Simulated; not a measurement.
Run report: Li$_{3}$Sb, single-point calculation

System: Li$_{3}$Sb (I4/mmm, 4 atoms in the cell).
Method: DFT, r2SCAN, PAW with the program's default frozen-core files, scalar-relativistic; levels at fixed fractional wave vectors of a strained or displaced cell, no spin polarisation.

The structure derives from an entry of the Crystallography Open Database. It belongs to a series of runs on one base structure; here: film at in-plane strain +0.005.

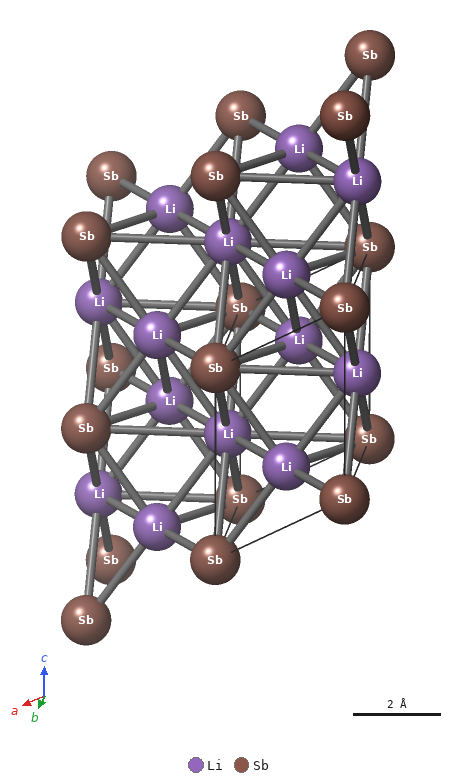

Figure 1. The structure as given in the input (ball-and-stick view of the reduced cell, repeated 2 × 1 × 2, seen at an oblique angle).

### Input file
```yaml
crystal:
  lattice:
    - [3.2886404455, 3.2886404455, 0.0]
    - [-3.2886404455, 3.2886404455, 0.0]
    - [0.0, 3.2886404455, 3.25608050108]
  atoms:
    - { symbol: Li, position: [0.25, 0.75, 0.5] }
    - { symbol: Li, position: [0.75, 0.25, 0.5] }
    - { symbol: Li, position: [0.5, 0.5, 0.0] }
    - { symbol: Sb, position: [0.0, 0.0, 0.0] }
kpoints:
  mp_grid: { grid: [6, 6, 6] }
scf:
  occupations: { method: fixed }
  convergence: { dr2_threshold: 1.0e-10 }
hamiltonian:
  xc: r2scan
  pseudopotentials: { kind: paw }
output:
  forces: true
  stress: true
  eigenstates:
    kpoints:
      - [0.0, 0.0, 0.0]
      - [-0.5, 0.5, 0.0]
      - [-0.5, -0.5, -0.5]
      - [0.0, 0.0, -0.5]
      - [-0.061646375, -0.061646375, 0.0]
      - [-0.061646375, 0.061646375, 0.061646375]
      - [0.0, -0.12329275, -0.061646375]
      - [-0.061646375, -0.061646375, -0.12329275]
      - [-0.061646375, 0.061646375, -0.061646375]
      - [-0.12329275, 0.0, -0.061646375]
      - [0.0, -0.5, -0.5]
      - [0.0, 0.5, 0.0]
      - [-0.5, 0.0, 0.0]
      - [-0.5, 0.0, -0.5]
  eigenvalues: true
```

Launched with:
```bash
dft run input.yaml --threads 1 --pin off --max-ram 3072MiB --backend cpu --events-out ev --progress --plain --runs-dir out
```

### The program's output
```
Engine: dft, x86_64-unknown-linux-gnu
Pseudopotentials: kind: paw
Pseudopotential: Li, paw, valence charge 3, recommended cutoff 500 eV (meta_gga), Li.paw
Pseudopotential: Sb, paw, valence charge 15, recommended cutoff 500 eV (meta_gga), Sb.paw
Functional definition: r2SCAN
  parameter k0 = 0.174
  parameter k1 = 0.065
  parameter a1 = 4.9479
  exchange = r2scan_x(k0 = k0, k1 = k1, a1 = a1)
  correlation = r2scan_c
Crystal: 4 atoms, lattice volume = 70.430 Å³
Basis set: ecut = 500 eV, 1807 PW (Γ), exchange–correlation on 144×144×144 points (64 copies of the dense FFT grid, shifted against one another)
Bands: 16, of which v1, the nominal top of the filled ones, is band 12 counted from 1 (11 counted from 0)
Symmetry: 16 space group operations
Space group: I4/mmm (ITA 139), of the structure as read, at distance tolerance 4.1e-5 Å
k-points: 30 of 216
Non-local potential: Li, projectors of the file, l = 0: 3, l = 1: 2, l = 2: 1
Non-local potential: Sb, projectors of the file, l = 0: 2, l = 1: 2, l = 2: 2, l = 3: 2
PAW form: soft (Blöchl's): semilocal exchange-correlation on the pseudo side does not see the compensation charge
PAW frozen core: Sb, regenerated for the run's functional (the file was generated under x = pbe(κ = 0.804, μ = 0.2195149727645171), c = pbe(β = 0.06672455060314922))
PAW one-centre angular grid: Li, 302 points (default); XC on 327 of its mesh's 2665 points in the sphere
PAW one-centre angular grid: Sb, 590 points (default); XC on 160 Gauss nodes
Initial density: superposition of atomic densities (neutral atoms: chi_scale 0, normalization atom), corrected by the library's trained network
Initial wavefunctions: pseudopotential atomic-orbital guess
Functional: x = r2scan, c = r2scan; τ floored in thin density (d = 2e-4 eV/Å³)
SCF iter   1: F=—  HF=-7117.379521 eV  |F-HF|=—  |Δ(HF+E_count)|=         —  Δρ=3.22e-3  dr2=2.35e-3  dr2_τ=3.71e-3  ethr=1.77e-3  ⟨swp⟩=5.0  Hψ=2123  notcnv=0  defer=48
preconditioner: auto → none  [insulator: Δε(μ)=0.909 eV  Ē_g=8.050 eV  n_scr=14 (ndim 8)  ℏωp=12.5 eV  f_vac=0.000  ε∞_Penn≈3.4]
SCF iter   2: F=—  HF=-7117.447983 eV  |F-HF|=—  |Δ(HF+E_count)|=   6.85e-2  Δρ=1.54e-3  dr2=1.29e-3  dr2_τ=2.69e-5  ethr=9.78e-6  ⟨swp⟩=3.1  Hψ=1225  notcnv=0  defer=60
SCF iter   3: F=—  HF=-7117.449340 eV  |F-HF|=—  |Δ(HF+E_count)|=   1.36e-3  Δρ=5.17e-4  dr2=8.10e-5  dr2_τ=1.02e-5  ethr=5.37e-6  ⟨swp⟩=2.1  Hψ=662  notcnv=0  defer=60
SCF iter   4: F=—  HF=-7117.449417 eV  |F-HF|=—  |Δ(HF+E_count)|=   7.74e-5  Δρ=1.03e-4  dr2=3.67e-6  dr2_τ=1.03e-7  ethr=3.38e-7  ⟨swp⟩=2.0  Hψ=668  notcnv=0  defer=60
SCF iter   5: F=—  HF=-7117.449415 eV  |F-HF|=—  |Δ(HF+E_count)|=   1.95e-6  Δρ=2.48e-5  dr2=1.18e-6  dr2_τ=7.65e-9  ethr=1.53e-8  ⟨swp⟩=2.0  Hψ=750  notcnv=0  defer=14
SCF iter   6: F=—  HF=-7117.449420 eV  |F-HF|=—  |Δ(HF+E_count)|=   4.61e-6  Δρ=7.09e-6  dr2=5.22e-8  dr2_τ=1.08e-9  ethr=4.91e-9  ⟨swp⟩=2.0  Hψ=597  notcnv=0  defer=1
SCF iter   7: F=—  HF=-7117.449420 eV  |F-HF|=—  |Δ(HF+E_count)|=   5.95e-8  Δρ=7.89e-7  dr2=3.61e-10  dr2_τ=2.23e-11  ethr=2.17e-10  ⟨swp⟩=2.0  Hψ=600  notcnv=0  defer=1
SCF iter   8: F=-7117.449420 eV  HF=-7117.449420 eV  |F-HF|=5.46e-12  |Δ(HF+E_count)|=  5.88e-10  Δρ=8.33e-8  dr2=5.47e-12  dr2_τ=1.30e-13  ethr=1.00e-12  ⟨swp⟩=7.3  Hψ=2380  notcnv=0
SCF 1 converged in 8 iterations: F = -7117.449420 eV  dr2 = 5.47e-12
  greatest PAW one-centre occupation: 0.999 electrons in one spin orbital (limit 2), on the Li atom at site 1 (counted from 0), in its partial waves of l = 0
NSCF: frozen V_eff on 14 k-points
SCF converged after 8 iterations
Free energy (F): -7117.449420 eV
Harris-Foulkes:  -7117.449420 eV  (|F-HF|=5.46e-12)
Internal energy: -7117.449420 eV  (E = F + TS)
E sigma→0 (E₀):  -7117.449420 eV
Fermi energy:    5.412835 eV
--- Per-component energies (eV) ---
  E_band       = -472.252117
  E_kinetic    = 273.794121
  E_local      = -2164.544560  (includes V_loc(G=0)·N_el)
  E_nonlocal   = 264.532158
  E_hartree    = 925.776764
  E_xc         = -159.471729
  E_vxc        = -148.424189  (∫ρ·V_xc dr)
  E_paw        = -4669.598102  (= ΣΔE_a)
  E_vpaw       = -558.714011  (= ΣTr[D̂ρ^β])
  E_aug_tail   = -0.000300  (compensation charges beyond the density's cutoff)
  E_vtau       = 9.551177  (kinetic-family band-sum trace: ∫τ·v_τ [+ j·A + Jᵃ·Aᵃ] dr)
  E_ewald      = -1588.443809
  E_core_change = 0.506037  (= ΣΔE_core)
  E_smearing   = -0.000000  (= −TS)
  E_closure    = 0.000000  (closes the sum)
  Σ components = -7117.449420   (vs F -7117.449420, Δ=0.00e0)
--- Forces (eV/Å), atoms counted from 1 ---
  atom   1  Li     0.00000000     0.00000000     0.00000000
  atom   2  Li    -0.00000000     0.00000000    -0.00000000
  atom   3  Li    -0.00000000    -0.00000000     0.00000000
  atom   4  Sb     0.00000000     0.00000000     0.00000000
  max |Σ_I F_I| component: 6.94e-18 eV/Å
--- Stress (GPa, compression-positive) ---
       -0.237550       0.000000       0.000000
        0.000000      -0.237550      -0.000000
        0.000000      -0.000000      -0.015637
  P = ⅓ Tr σ = -0.1636 GPa (-1.636 kbar)
--- Band table (eV; the first three rows and the last of 30) ---
  k-point 0: bands = ["-43.1451", "-42.1446", "-42.1357", "-23.0551", "-23.0540", "-23.0540", "-23.0423", "-23.0414", "-4.2413", "5.4030", "5.4128", "5.4128", "8.3831", "8.8131", "8.8328", "8.8328"]
  k-point 1: bands = ["-43.1450", "-42.1438", "-42.1365", "-23.0550", "-23.0531", "-23.0531", "-23.0419", "-23.0417", "-4.0317", "4.3302", "4.5722", "4.5722", "8.7693", "8.8109", "9.9744", "9.9744"]
  k-point 2: bands = ["-43.1448", "-42.1423", "-42.1382", "-23.0549", "-23.0515", "-23.0515", "-23.0422", "-23.0412", "-3.5173", "2.7481", "3.5660", "3.5660", "7.0330", "8.8059", "11.6755", "11.6755"]
  k-point 29: bands = ["-43.1447", "-42.1410", "-42.1394", "-23.0529", "-23.0519", "-23.0514", "-23.0427", "-23.0406", "-3.2021", "2.2078", "2.8385", "2.9618", "7.7884", "9.9089", "10.6523", "12.4097"]
```

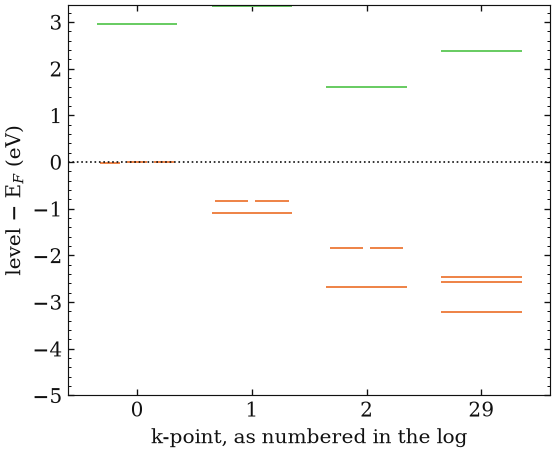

Figure 2. Kohn–Sham levels near the Fermi level (dotted) at the few k-points that the log prints; levels within 0.02 eV of each other stand side by side. Among these points the highest filled and lowest empty levels are 1.62 eV apart; the gap on the full mesh, 1.07 eV, has an edge at a point that isn't printed.

### Results in brief

| quantity | value |
| --- | --- |
| outcome | converged |
| space group (tolerance 0.01 Å) | I4/mmm (139) |
| electrons treated | 24 |
| free energy | −7117.4494 eV |
| Fermi energy | 5.413 eV |
| gap on the k-point mesh | 1.07 eV |
| pressure | −0.16 GPa |
| largest force (length of the vector) | under 0.001 eV/Å |
| hardware | 1 thread of AMD EPYC (Zen 5), 32 GiB of memory available, shared host |
| wall time | 2.4 s |
| peak memory | 0.61 GiB |
